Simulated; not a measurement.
# NH₂O (quartet): one geometry, many settings at distance O1–H3 along a hydrogen transfer = 1.119 Å

What do other methods and options give for NH₂O (quartet) at this geometry, and how long do they take?

The runs use an electronic-structure code, Gaussian basis; the settings change from run to run.

8 further runs of the same task are left out: 8 that didn't finish.

## 1. What is computed

The geometry derives from fragments relaxed apart (PBE0/def2-TZVP) and kept rigid, so it is no stationary point. A hydrogen atom is moved between rigid fragments.

4 atoms, charge 0, spin multiplicity 4.

Atoms are counted from 1 here; the program's logs count them from 0.

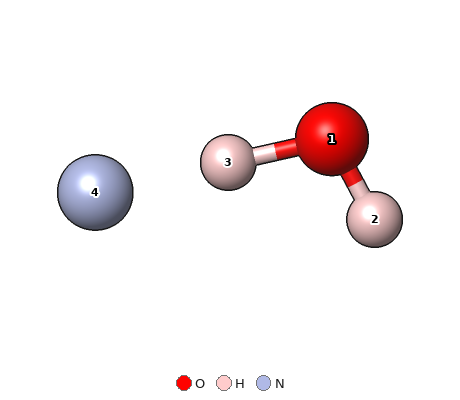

The geometry (oxygen red, hydrogen pink, nitrogen light blue); atoms are numbered from 1 in the order of the file.

Coordinates:

```
O    -1.14539   -0.02916    0.00000
H    -1.39470    0.89741    0.00000
H    -0.02639   -0.02916    0.00000
N     1.41061   -0.02916    0.00000
```

## 2. CASSCF(9,6)/STO-3G

in.yaml

```yaml
crystal:
  periodic: [false, false, false]
  atoms:
    - {symbol: O, position_ang: [-1.145392, -0.029165, 0.000000]}
    - {symbol: H, position_ang: [-1.394702, 0.897410, 0.000000]}
    - {symbol: H, position_ang: [-0.026392, -0.029165, 0.000000]}
    - {symbol: N, position_ang: [1.410608, -0.029165, 0.000000]}
basis:
  gaussian: {orbitals: STO-3G}
magnetization: {spin_polarized: false, initial_magnetization: 3}
correlation: {active_space: {window: {electrons: 9, orbitals: 6}}}
accuracy: high
```

Started as:

```sh
$ dft run in.yaml --threads 1 --pin off --events-out ev --progress --plain --max-ram 2393MiB
```

Log:

```text
Functional definition: HF
  name "HF"
  cite "Fock, Z. Phys. 61, 126 (1930) doi:10.1007/BF01340294"
  parent pbe
  exchange = exact_x
  correlation = 0
181 factors; integrals over basis functions are off by at most 4.2e-8 eV
mean field evaluation 1: about -3498.6117 eV, gradient 2.0e1 eV
mean field evaluation 2: about -3498.6588 eV, gradient 2.0e1 eV
mean field evaluation 4: about -3500.4165 eV, gradient 2.3e0 eV
mean field evaluation 8: about -3500.4578 eV, gradient 2.8e-3 eV
mean field -3500.45780540 eV, -128.6394516528 hartree, gradient 1.3e-8 eV, S^2 3.750000; 0 other end points of the search recorded, 0 dependent functions left out
reference -3500.45780540 eV, -128.6394516528 hartree; 10, 7 occupied and 2, 5 virtual orbitals, 181 factors
state -3500.45804744 eV, -128.6394605477 hartree
Total energy: -3500.45804744 eV, -128.6394605477 hartree
```

Wall time 0.56 s (1 thread of Arm Neoverse V2, shared host).

From the report: 20 determinants; active occupations 2.00, 2.00, 2.00, 1.00, 1.00, 1.00.

## 3. CCSD(T) on ROHF/cc-pVDZ

in.yaml: that of step 2 with these lines changed.

```diff
@@ -8,5 +8,6 @@
 basis:
-  gaussian: {orbitals: STO-3G}
+  gaussian: {orbitals: cc-pVDZ}
 magnetization: {spin_polarized: false, initial_magnetization: 3}
-correlation: {active_space: {window: {electrons: 9, orbitals: 6}}}
-accuracy: high
+hamiltonian: {pseudopotentials: {relativity: scalar}}
+correlation: {method: ccsd_t, electrons: outside_noble_gas}
+output: {forces: true}
```

Launched as before.

Log:

```text
Functional definition: HF
  name "HF"
  cite "Fock, Z. Phys. 61, 126 (1930) doi:10.1007/BF01340294"
  parent pbe
  exchange = exact_x
  correlation = 0
354 factors; integrals over basis functions are off by at most 1.4e-3 eV
mean field evaluation 1: about -3546.4222 eV, gradient 3.3e1 eV
mean field evaluation 2: about -3546.4370 eV, gradient 3.3e1 eV
mean field evaluation 4: about -3548.8146 eV, gradient 1.4e1 eV
mean field evaluation 8: about -3549.5245 eV, gradient 1.0e0 eV
mean field evaluation 16: about -3549.5301 eV, gradient 5.9e-7 eV
mean field evaluation 32: about -3546.2338 eV, gradient 4.2e-1 eV
mean field -3549.53007408 eV, -130.4428242646 hartree, gradient 6.8e-7 eV, S^2 3.750000; 1 other end points of the search recorded, 0 dependent functions left out
mean field evaluation 64: about -3546.5094 eV, gradient 3.0e-4 eV
determinant -3549.53007408 eV, -130.4428242646 hartree, with singles and doubles -3558.12629368 eV, -130.7587295082 hartree
determinant -3546.23527169 eV, -130.3217425100 hartree, with singles and doubles -3554.62121383 eV, -130.6299201994 hartree
2 core orbitals not correlated: weight in the atoms' cores, before any rotation towards them, 1.000 or more for the frozen orbitals, at most 0.000 for the correlated occupied ones
reference -3549.53007408 eV, -130.4428242646 hartree; 8, 5 occupied and 28, 31 virtual orbitals, 354 factors
second order -7.79898819 eV of doubles, -0.07657357 eV of singles
cycle   1  -8.59635642 eV  change   -1.4e-4 eV  update   1.3e-3
cycle   2  -8.59655187 eV  change   -2.0e-4 eV  update   7.8e-4
cycle   3  -8.59648285 eV  change    6.9e-5 eV  update   5.4e-4
cycle   4  -8.59678390 eV  change   -3.0e-4 eV  update   2.0e-4
cycle   5  -8.59708462 eV  change   -3.0e-4 eV  update   6.3e-5
cycle   6  -8.59718583 eV  change   -1.0e-4 eV  update   2.1e-5
cycle   7  -8.59718480 eV  change    1.0e-6 eV  update   7.5e-6
cycle   8  -8.59717543 eV  change    9.4e-6 eV  update   2.9e-6
perturbative correction -0.14506020 eV, -0.0053308639 hartree
the calculation of the forces begins
Total energy: -3558.27230970 eV, -130.7640954980 hartree
Relativity: scalar
Atom 0 at    -1.145392    -0.029165     0.000000 Å, force     3.275335    -0.870851    -0.000000 eV/Å
Atom 1 at    -1.394702     0.897410     0.000000 Å, force     0.241908     0.569004     0.000000 eV/Å
Atom 2 at    -0.026392    -0.029165     0.000000 Å, force    -4.908901     0.282196     0.000000 eV/Å
Atom 3 at     1.410608    -0.029165     0.000000 Å, force     1.391659     0.019651    -0.000000 eV/Å
Dipole moment:     0.320462     0.306902     0.000000 e Å
```

Run time: 3 s. Hardware: 1 thread of Arm Neoverse V2, shared host.

From the report: correlation -8.7422 eV; T1 0.023; largest double amplitude 0.05.

## 4. CCSDT/cc-pVDZ

in.yaml

```yaml
crystal:
  periodic: [false, false, false]
  atoms:
    - {symbol: O, position_ang: [-1.145392, -0.029165, 0.000000]}
    - {symbol: H, position_ang: [-1.394702, 0.897410, 0.000000]}
    - {symbol: H, position_ang: [-0.026392, -0.029165, 0.000000]}
    - {symbol: N, position_ang: [1.410608, -0.029165, 0.000000]}
basis:
  gaussian: {orbitals: cc-pVDZ}
magnetization: {spin_polarized: true, initial_magnetization: 3}
hamiltonian: {xc: {name: PBE0}}
correlation: {method: ccsdt, electrons: outside_noble_gas}
```

Same command.

Log:

```text
Functional definition: PBE0
  name "PBE0"
  cite "Adamo & Barone, J. Chem. Phys. 110, 6158 (1999) doi:10.1063/1.478522"
  cite "Perdew, Burke & Ernzerhof, Phys. Rev. Lett. 77, 3865 (1996) doi:10.1103/PhysRevLett.77.3865"
  parent pbe
  parameter a = 0.25
  parameter kappa = 0.804
  parameter beta = 0.06672455060314922
  exchange = (1 - a)*pbe_x(kappa = kappa, mu = beta*pi^2/3) + a*exact_x
  correlation = pbe_c(beta = beta)
646 factors; integrals over basis functions are off by at most 2.5e-7 eV
mean field evaluation 1: about -3557.0926 eV, gradient 3.1e1 eV
mean field evaluation 2: about -3557.1539 eV, gradient 3.1e1 eV
mean field evaluation 4: about -3559.7390 eV, gradient 1.2e1 eV
mean field evaluation 8: about -3560.5952 eV, gradient 3.8e-1 eV
mean field evaluation 16: about -3560.5973 eV, gradient 2.1e-4 eV
mean field evaluation 32: about -3530.6369 eV, gradient 4.6e1 eV
mean field -3560.59730880 eV, -130.8495376390 hartree, gradient 7.8e-6 eV, S^2 3.758137; 1 other end points of the search recorded, 0 dependent functions left out
2 core orbitals not correlated: weight in the atoms' cores, before any rotation towards them, 1.000 or more for the frozen orbitals, at most 0.000 for the correlated occupied ones
reference -3547.24840521 eV, -130.3589744800 hartree; 8, 5 occupied and 28, 31 virtual orbitals, 646 factors
second order -8.07874201 eV of doubles, -0.21671628 eV of singles
cycle   1  -8.47794859 eV  change   -1.8e-1 eV  update   7.0e-2
cycle   2  -8.74606212 eV  change   -2.7e-1 eV  update   4.2e-2
cycle   3  -8.92586529 eV  change   -1.8e-1 eV  update   1.3e-2
cycle   4  -8.94262986 eV  change   -1.7e-2 eV  update   7.0e-3
cycle   5  -8.93872327 eV  change    3.9e-3 eV  update   2.9e-3
cycle   6  -8.93732908 eV  change    1.4e-3 eV  update   1.3e-3
cycle   7  -8.93741285 eV  change   -8.4e-5 eV  update   6.9e-4
cycle   8  -8.93754953 eV  change   -1.4e-4 eV  update   3.8e-4
cycle   9  -8.93756880 eV  change   -1.9e-5 eV  update   1.5e-4
cycle  10  -8.93766102 eV  change   -9.2e-5 eV  update   9.4e-5
cycle  11  -8.93751459 eV  change    1.5e-4 eV  update   5.3e-5
cycle  12  -8.93752464 eV  change   -1.0e-5 eV  update   2.2e-5
cycle  13  -8.93751881 eV  change    5.8e-6 eV  update   1.3e-5
cycle  14  -8.93752174 eV  change   -2.9e-6 eV  update   6.2e-6
cycle  15  -8.93752096 eV  change    7.7e-7 eV  update   5.1e-6
cycle  16  -8.93752269 eV  change   -1.7e-6 eV  update   2.0e-6
cycle  17  -8.93752212 eV  change    5.8e-7 eV  update   1.4e-6
Total energy: -3556.18592732 eV, -130.6874223597 hartree
```

It took 11 s on 1 thread of Arm Neoverse V2, shared host.

From the report: ⟨S²⟩ of the determinant 3.758 (pure quartet: 3.75); correlation -8.9375 eV; T1 0.018; largest double amplitude 0.05. The orbitals are Kohn-Sham ones, so correlation energy and T1 don't compare with those on Hartree-Fock orbitals.

## 5. CCSD/cc-pVDZ

in.yaml: that of step 4 with these lines changed.

```diff
@@ -10,3 +10,5 @@
 magnetization: {spin_polarized: true, initial_magnetization: 3}
-hamiltonian: {xc: {name: PBE0}}
-correlation: {method: ccsdt, electrons: outside_noble_gas}
+hamiltonian: {xc: {name: B3LYP}}
+correlation: {method: ccsd, electrons: outside_noble_gas}
+accuracy: high
+output: {forces: true}
```

Launched as before.

Log:

```text
Functional definition: B3LYP
  name "B3LYP"
  cite "Stephens, Devlin, Chabalowski & Frisch, J. Phys. Chem. 98, 11623 (1994) doi:10.1021/j100096a001"
  cite "Becke, Phys. Rev. A 38, 3098 (1988) doi:10.1103/PhysRevA.38.3098"
  cite "Lee, Yang & Parr, Phys. Rev. B 37, 785 (1988) doi:10.1103/PhysRevB.37.785"
  cite "Vosko, Wilk & Nusair, Can. J. Phys. 58, 1200 (1980) doi:10.1139/p80-159"
  parameter a0 = 0.2
  parameter ax = 0.72
  parameter ac = 0.81
  exchange = (1 - a0 - ax)*slater_x + ax*b88_x + a0*exact_x
  correlation = (1 - ac)*vwn_rpa_c + ac*lyp_c
734 factors; integrals over basis functions are off by at most 3.6e-9 eV
mean field evaluation 1: about -3560.4844 eV, gradient 3.3e1 eV
mean field evaluation 2: about -3560.5382 eV, gradient 3.3e1 eV
mean field evaluation 4: about -3563.2955 eV, gradient 1.4e1 eV
mean field evaluation 8: about -3564.4596 eV, gradient 4.4e-1 eV
mean field evaluation 16: about -3564.4616 eV, gradient 1.9e-4 eV
mean field evaluation 32: about -3559.1913 eV, gradient 2.0e1 eV
mean field evaluation 64: about -3561.6218 eV, gradient 1.6e1 eV
mean field -3564.46159445 eV, -130.9915475171 hartree, gradient 2.8e-8 eV, S^2 3.757928; 2 other end points of the search recorded, 0 dependent functions left out
2 core orbitals not correlated: weight in the atoms' cores, before any rotation towards them, 1.000 or more for the frozen orbitals, at most 0.000 for the correlated occupied ones
reference -3547.12648853 eV, -130.3544941248 hartree; 8, 5 occupied and 28, 31 virtual orbitals, 734 factors
second order -8.14090481 eV of doubles, -0.30121706 eV of singles
cycle   1  -8.56893571 eV  change   -1.3e-1 eV  update   6.7e-2
cycle   2  -8.76540803 eV  change   -2.0e-1 eV  update   3.3e-2
cycle   3  -8.86487045 eV  change   -9.9e-2 eV  update   1.1e-2
cycle   4  -8.87492577 eV  change   -1.0e-2 eV  update   6.2e-3
cycle   5  -8.87624244 eV  change   -1.3e-3 eV  update   3.1e-3
cycle   6  -8.87597625 eV  change    2.7e-4 eV  update   1.2e-3
cycle   7  -8.87633124 eV  change   -3.5e-4 eV  update   5.0e-4
cycle   8  -8.87645403 eV  change   -1.2e-4 eV  update   1.5e-4
cycle   9  -8.87647315 eV  change   -1.9e-5 eV  update   5.3e-5
cycle  10  -8.87647357 eV  change   -4.3e-7 eV  update   2.0e-5
cycle  11  -8.87648738 eV  change   -1.4e-5 eV  update   8.4e-6
cycle  12  -8.87648963 eV  change   -2.3e-6 eV  update   3.9e-6
cycle  13  -8.87648939 eV  change    2.4e-7 eV  update   1.7e-6
cycle  14  -8.87648941 eV  change   -2.7e-8 eV  update   6.7e-7
cycle  15  -8.87648962 eV  change   -2.1e-7 eV  update   3.9e-7
cycle  16  -8.87648962 eV  change   -1.1e-9 eV  update   1.5e-7
cycle  17  -8.87648961 eV  change    1.4e-8 eV  update   9.1e-8
cycle  18  -8.87648962 eV  change   -1.1e-8 eV  update   3.3e-8
cycle  19  -8.87648959 eV  change    3.0e-8 eV  update   2.0e-8
cycle  20  -8.87648943 eV  change    1.6e-7 eV  update   6.9e-8
cycle  21  -8.87648940 eV  change    2.9e-8 eV  update   2.2e-8
cycle  22  -8.87648940 eV  change    4.8e-9 eV  update   7.7e-9
cycle  23  -8.87648940 eV  change    1.1e-9 eV  update   2.6e-9
cycle  24  -8.87648940 eV  change  -2.9e-10 eV  update  8.8e-10
the calculation of the forces begins
Total energy: -3556.00297793 eV, -130.6806990934 hartree
Atom 0 at    -1.145392    -0.029165     0.000000 Å, force     3.414432    -0.759782     0.000000 eV/Å
Atom 1 at    -1.394702     0.897410     0.000000 Å, force     0.249852     0.465806     0.000000 eV/Å
Atom 2 at    -0.026392    -0.029165     0.000000 Å, force    -5.163457     0.280979    -0.000000 eV/Å
Atom 3 at     1.410608    -0.029165     0.000000 Å, force     1.499172     0.012997    -0.000000 eV/Å
Dipole moment:     0.337304     0.310133    -0.000000 e Å
```

Run time: 11 s. Hardware: 1 thread of Arm Neoverse V2, shared host.

From the report: ⟨S²⟩ of the determinant 3.758 (pure quartet: 3.75); correlation -8.8765 eV; T1 0.023; largest double amplitude 0.05. The orbitals are Kohn-Sham ones, so correlation energy and T1 don't compare with those on Hartree-Fock orbitals.

## 6. All runs side by side

Where basis and cores are those of an earlier UCCSDT(Q)/cc-pVDZ run (-3556.2256 eV), and the state is the same kind, the miss against it is given.

```tsv
level	correlated	functions	energy (eV)	from UCCSDT(Q) (meV)	time
CASSCF(9,6)/STO-3G		12	-3500.4580		0.56 s
CCSD(T) on ROHF/cc-pVDZ (relativity set)	outside noble gas	38	-3558.2723		3 s
CCSDT/cc-pVDZ (on PBE0 orbitals)	outside noble gas	38	-3556.1859	39.7	11 s
CCSD/cc-pVDZ (on B3LYP orbitals)	outside noble gas	38	-3556.0030	222.7	11 s
```

## 7. Outcome

| quantity | value |
| --- | --- |
| runs | 4 |
| quickest | CASSCF(9,6)/STO-3G, 0.56 s |
| slowest | CCSDT/cc-pVDZ (on PBE0 orbitals), 11 s |

In words: Total energies in different bases, with other cores or another treatment of relativity can't be set against each other. CCSDT/cc-pVDZ (on PBE0 orbitals) took 20 times as long as CASSCF(9,6)/STO-3G; the jobs differ in more than the method. Among the correlated runs with a miss given, it spans +40 to +223 meV. Cores frozen from Kohn-Sham orbitals shift the total energy.
